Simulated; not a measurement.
# The complex V_C-Si_C in C (Fd-3m) at charge −2, part 2 of 2

How does the lattice of C (Fd-3m) respond to V_C-Si_C at charge −2, and which states lie at the filling edge? The model is a cell of 128 host atoms with 1 site emptied and Si put on another atom's site.

Plane-wave PAW DFT, PBEsol; relaxation and single points of a defect supercell at fixed charge in a uniform background.

So far. Step 2 (Relaxation, PBEsol): Among the atoms that came to bonding distance: C78–Si54 1.98 Å (from 2.51); C84–Si54 1.98 Å (from 2.51); C85–Si54 1.95 Å (from 2.51).

### Step 3. Single point on the relaxed structure

Level of this step: plane-wave PAW DFT, PBEsol; single point of a charged defect supercell on the structure relaxed with PBEsol; PAW set soft_1.

Defect states can disperse in a cell of this size, so the energy is taken again at a 2×2×2 shifted mesh, on the relaxed structure. This run also reports how far each state near the gap is spread, and the spin density at the nuclei.

The sampling is now a 2×2×2 shifted mesh.

Contents of qm2_M2.point/input.yaml:

```yaml
crystal:
  checkpoint: "../qm2_M2.relax.run"
  host: checkpoint
total_charge: -2
basis:
  ecutwfc: 420
  xc_grid: 2
hamiltonian:
  xc: pbesol
  pseudopotentials: { kind: paw, paw: { folder: soft_1 }, xc_functional: pbe }
kpoints:
  mp_grid: { grid: [2, 2, 2], shift: [0.5, 0.5, 0.5] }
magnetization:
  spin_polarized: true
  initial_magnetization: 2
  spin_locking: { lock_magnetization: hard }
scf:
  occupations: { method: fermi_dirac, width: 0.01 }
  max_iter: 80
output:
  forces: true
  eigenvalues: true
  charged_corrections:
    epsilon: 5.87
    static_epsilon: 5.87
    defect_position: [0.40625, 0.53125, 0.53125]
  eigenstates: { localisation: true }
  populations: true
  efg: {}
checkpoint:
  read: "../qm2_M2.relax.run"
  write: "../qm2_M2.point.run"
  compress: false
  write_wavefunctions: false
  write_every: 100000
```

Run with:

```bash
$ dft run input.yaml --threads 4 --pin off --max-ram 15073MiB --backend cpu --events-out ev --progress --plain --runs-dir out
```

Numbers of over 12 decimals in the logs are rounded to 6 here.

The program printed:

```text
[...]
crystal.checkpoint: the structure is that of <dir>, a `relax` run, at its step 9: its result, under pbesol at a charge of -2 e; 127 atoms read, 0 with a starting moment; crystal.structure_sha256 for this input is
[...]
Crystal: 127 atoms, lattice volume = 718.100 Å³
Basis set: ecut = 420 eV, 14163 PW (Γ), exchange–correlation on 144×144×144 points (8 copies of the dense FFT grid, shifted against one another)
Bands: 383, of which v1, the nominal top of the filled ones, is band 255 counted from 1 (254 counted from 0)
Symmetry: 1 space group operations
[...]
k-points: 4 of 8 (time reversal used)
[...]
Stability of the state it starts from, as read at its close in the collinear treatment: not read negative (Ritz values of 1 − χ₀K, real part plus size of imaginary part, from 1.1 to 1.8, by its mixing steps under no symmetry); [...]
Starting moments: Σ|m| = 2 μB on 127 of 127 sites; this step starts from the density that it was given
[...]
iter 1 solved again at ethr=3.87e-5 eV; its pass at ethr=3.10e-3 eV (dr2=1.98e-1 eV) is discarded
SCF iter   1: F=—  HF=-31664.177316 eV  |F-HF|=—  |Δ(HF+E_count)|=         —  Δρ=3.70e-3 (↑1.81e-3 ↓3.70e-3)  dr2=1.95e-1  dr2_m=2.41e-2  M=2.000 μB ∫|m|=2.013 μB  β_m=0.30  ethr=3.87e-5  ⟨swp⟩=8.5  Hψ=22362  notcnv=0  defer=1
[...]
spin=Collinear: Kerker preconditioning applied to the charge; magnetization (m = ρ↑ − ρ↓) channel mixes plain (no charge-response kernel on spin).
SCF iter   2: F=—  HF=-31664.163902 eV  |F-HF|=—  |Δ(HF+E_count)|=   1.34e-2  Δρ=2.36e-3 (↑1.38e-3 ↓2.36e-3)  dr2=9.18e-2  dr2_m=1.10e-2  M=2.000 μB ∫|m|=2.011 μB  β_m=0.58  ethr=3.82e-5  ⟨swp⟩=2.0  Hψ=3656  notcnv=0  defer=37
[...]
SCF iter  10: F=-31664.148960 eV  HF=-31664.148960 eV  |F-HF|=1.10e-8  |Δ(HF+E_count)|=   1.09e-8  Δρ=4.27e-7 (↑3.22e-7 ↓4.27e-7)  dr2=1.29e-8  dr2_m=1.15e-10  M=2.000 μB ∫|m|=2.008 μB  ethr=1.33e-11  ⟨swp⟩=3.2  Hψ=5624  notcnv=0
SCF 1 converged in 10 iterations: F = -31664.148960 eV  dr2 = 1.29e-8
[...]
SCF converged after 10 iterations
[...]
Magnetization: 2.0000 μB (256.0000 up, 254.0000 down)
Absolute magnetization: 2.0094 μB (∫|ρ↑−ρ↓|, with the PAW one-centre terms)
[...]
Per-site moments (μB) at R_I (Å): [(0.00368572, 0.634004), (0.00354595, 0.634034), (0.00352642, 0.634034), [... 124 left out ...]
Free energy (F): -31664.148960 eV
[...]
Internal energy: -31664.143926 eV  (E = F + TS)
E sigma→0 (E₀):  -31664.146443 eV
Entropy (-TS):   -0.005035 eV (-0.040 meV/atom)
Fermi energy:    16.094114 (↑ 17.850265, ↓ 14.269955) eV
[...]
--- Forces (eV/Å), atoms counted from 1 ---
  atom   1  C      0.00405464     0.03337387     0.01081514
  atom   2  C     -0.15945506     0.08172556     0.08467951
  [... 45 atoms left out ...]
  atom  48  C      0.09076003    -0.01094444     0.03760591
  [... 4 atoms left out ...]
  atom  53  C      0.02677605    -0.22024044    -0.22639962
  atom  54  Si    -0.01378446    -0.00321542    -0.01240380
  atom  55  C     -0.35958111    -0.11635412    -0.01197000
  [... 5 atoms left out ...]
  atom  61  C     -0.36497310    -0.00575190    -0.10285382
  [... 15 atoms left out ...]
  atom  77  C      0.01137572    -0.06488289    -0.00648449
  atom  78  C      0.35802185    -0.00330669     0.10322957
  atom  79  C     -0.10973646    -0.03333110     0.01077202
  [... 4 atoms left out ...]
  atom  84  C      0.34581282     0.12488851     0.01282570
  atom  85  C     -0.02553110     0.22645128     0.23700171
  [... 42 atoms left out ...]
  max |Σ_I F_I| component: 4.57e-7 eV/Å
--- PAW observables at the nuclei: V_zz in 10²¹ V/m², potentials from the cell's mean, atoms counted from 1 ---
  [... 94 lines on atoms farther from the defect left out ...]
  atom  48  C  V_zz =    +0.402475   η = 0.8853   by run symmetry: allowed
            electrostatic potential = -419.449938 V   contact ρ = 860.125607 e/Å³   contact ρ_s (e/Å³): all electrons +0.052822, valence +0.061609
  [... 8 lines on atoms farther from the defect left out ...]
  atom  53  C  V_zz =    -2.849804   η = 0.1445   by run symmetry: allowed
[...]
atom  54  Si V_zz =    +1.458900   η = 0.5527   by run symmetry: allowed
[...]
atom  55  C  V_zz =    -2.434056   η = 0.1256   by run symmetry: allowed
[...]
atom  61  C  V_zz =    -2.426039   η = 0.1246   by run symmetry: allowed
[...]
atom  77  C  V_zz =    -0.459734   η = 0.9262   by run symmetry: allowed
[...]
atom  78  C  V_zz =    -2.423093   η = 0.1240   by run symmetry: allowed
[...]
atom  79  C  V_zz =    +0.400884   η = 0.8823   by run symmetry: allowed
[...]
atom  84  C  V_zz =    -2.434873   η = 0.1274   by run symmetry: allowed
[...]
atom  85  C  V_zz =    -2.852690   η = 0.1450   by run symmetry: allowed
[...]
--- Charged-cell corrections in eV (Makov–Payne, q = -2.000 e, ε = 5.870) ---
[...]
E_corr1          = +1.582420  (monopole, q²α_M/2εL)
[...]
--- Band table (eV; the first three rows and the last of 8) ---
[...]
[... further k-points left out ...]
--- Löwdin populations: 127 sites ---
  site symbol       q [e]    m [muB]
     0      C      3.9997     0.0091
     1      C      3.9995     0.0083
  [... 45 atoms left out ...]
    47      C      3.9910     0.0096
  [... 4 atoms left out ...]
    52      C      4.2359     0.0874
    53     Si      3.1278    -0.0172
    54      C      4.2150     0.1395
  [... 5 atoms left out ...]
    60      C      4.2146     0.1408
  [... 15 atoms left out ...]
    76      C      3.9912     0.0073
    77      C      4.2145     0.1410
    78      C      3.9911     0.0095
  [... 4 atoms left out ...]
    83      C      4.2151     0.1394
    84      C      4.2360     0.0871
  [... 42 atoms left out ...]
  spilling = 0.003558 (of n_electrons = 510.000000)
```

The job ended after 4.7 min (4 threads of Arm Neoverse V2, shared host; peak memory 5.5 GiB).

Under PBEsol at a 2×2×2 shifted mesh the largest force component on this structure is 0.36 eV/Å, so it isn't at rest in these settings.

From eigenstates.tsv, first k-point; energies on the run's zero. The participation number counts the atoms that a state is spread over, of 127; bands count from 0.

```
spin  band  energy (eV)  occupation  participation  largest share on  share
down   248       12.374        1.00           82.2              Si54   0.03
down   249       12.738        1.00           51.7              Si54   0.07
down   250       12.773        1.00           38.1              Si54   0.07
down   251       12.978        1.00           67.7              Si54   0.05
down   252       13.123        1.00          121.7               C77   0.01
down   253       14.208        1.00           13.6               C53   0.17
down   254       14.607        0.00           14.7               C78   0.12
down   255       17.952        0.00          119.2              C126   0.01
down   256       18.041        0.00          120.1              C104   0.01
down   257       18.048        0.00          115.8               C43   0.01
down   258       18.070        0.00          118.9               C75   0.01
  up   249       12.633        1.00           29.3              Si54   0.09
  up   250       12.667        1.00           65.5               C85   0.05
  up   251       12.901        1.00           91.1              Si54   0.03
  up   252       13.102        1.00          121.4               C53   0.01
  up   253       14.018        1.00           14.5               C53   0.16
  up   254       14.360        1.00           16.4               C78   0.12
  up   255       17.926        0.00          119.4              C126   0.01
  up   256       18.011        0.00          119.8                C8   0.01
  up   257       18.019        0.00          116.2               C43   0.01
  up   258       18.040        0.00          119.0               C75   0.01
  up   259       18.059        0.00          114.7               C95   0.01
```

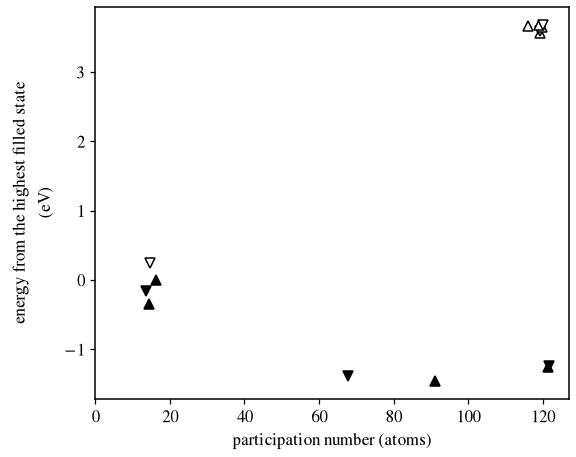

States next to the filling edge at the first k-point: energy against spread. Filled marks are occupied, open marks empty; triangles up and down are the spins.

Valence electrons by atom (Löwdin), nearest atoms first, with the excess over far atoms of the same element, which can also hold differences between inequivalent host sites (the log counts sites from 0):

```
atom  distance from the centre (Å)  electrons  excess
Si54                          0.01      3.128       -
 C53                          1.95      4.236   0.236
 C85                          1.95      4.236   0.236
 C78                          1.97      4.214   0.215
 C84                          1.98      4.215   0.216
 C55                          1.98      4.215   0.216
 C61                          1.99      4.215   0.215
 C79                          2.66      3.991  -0.008
```

The largest moments in the atoms' spheres: C78 0.06, C61 0.06, C55 0.06, C84 0.06, C53 0.04, C85 0.04 μB.

Contact couplings A = (2/3) μ0 ge μB gN μN ρs / (2S h), for each element's most abundant magnetic isotope:

```
atom  isotope  distance from the centre (Å)  contact spin density (e/Å³)  A (MHz)
 C78      13C                          1.97                        0.294     24.5
 C61      13C                          1.99                        0.294     24.4
 C84      13C                          1.98                        0.291     24.3
 C55      13C                          1.98                        0.291     24.3
 C53      13C                          1.95                        0.233     19.4
 C85      13C                          1.95                        0.233     19.4
Si54     29Si                          0.01                       -0.215     14.1
C104      13C                          5.94                        0.129     10.8
 C98      13C                          5.94                        0.129     10.8
 C26      13C                          5.94                        0.129     10.7
```

From the caveats of place-levels on the PBEsol run of this state at a 2×2×2 shifted mesh, each cut to its opening words:

- charge −2 (2 μB): it parts from the run at its places by a charge that spreads by about 2.3 Å along one vector (1.4 Å or more is wide), by its potential at epsilon 5.87, taken [...]
- charge −2 (2 μB): its moments are held at its close (magnetization.spin_locking), by a field of 1.756 eV a Bohr magneton, and its energy and levels are of the state that this [...]

### Step 4. Results

* charge: −2
* total moment: 2.00 μB, locked in the input
* energy over the lowest state of this charge, uncorrected: 3.34 eV
* energy gained in the first finished relaxation of this state as set up: 13.54 eV, from the randomly displaced start
* largest displacement from the ideal sites: 0.76 Å
* atoms nearest to the centre: Si 0.01, C 1.95, C 1.95, C 1.97, C 1.98, C 1.98, C 1.99 Å
* correction by place-levels, image charge and alignment (PBEsol): 1.31 eV
* states at the filling edge: filled in part

**Reading.** At charge −2 the cell relaxes by 13.54 eV from its start (a figure that depends in part on that start) in its first finished relaxation; after the last one (PBEsol) atoms stand up to 0.76 Å from the ideal sites. place-levels (PBEsol) holds charge −2 at 0 μB (lowest) and 2 μB (3.13 eV over the lowest), and puts (−1/−2) at 2.08 eV above the valence top, with a gap of 4.02 eV. Another run of this charge, with another spin or start, lies 3.34 eV lower under PBEsol at a 2×2×2 shifted mesh, so this is not the ground state. The energy fell by 13.539 eV from the randomly displaced start; against the sites as typed, Si54 ends farthest off, by 0.76 Å, once the mean shift is taken out. Under PBEsol at a 2×2×2 shifted mesh, some levels at the filling edge are filled in part, under a smearing of 0.01 eV. What this leaves open: PBEsol makes the gap too small and tends to spread out bound carriers; force components of up to 0.36 eV/Å remain in a run at the final settings.

[Logs are printed without paths, hosts, clocks, repeated set-up lines and the standing remarks that a program may print on its own settings, such as how far it seeks lower states.]

[Hosts, paths, dates, database ids (printed as entryN), source tags and the programs' standing remarks are cut or masked in the printed files.]

[A defect's name tells the site on which it was built; relaxed atoms can leave that site.]

[For some hosts the program warned that the k-mesh of the response run may be too coarse for force constants and the static dielectric constant; such warnings are not shown here.]
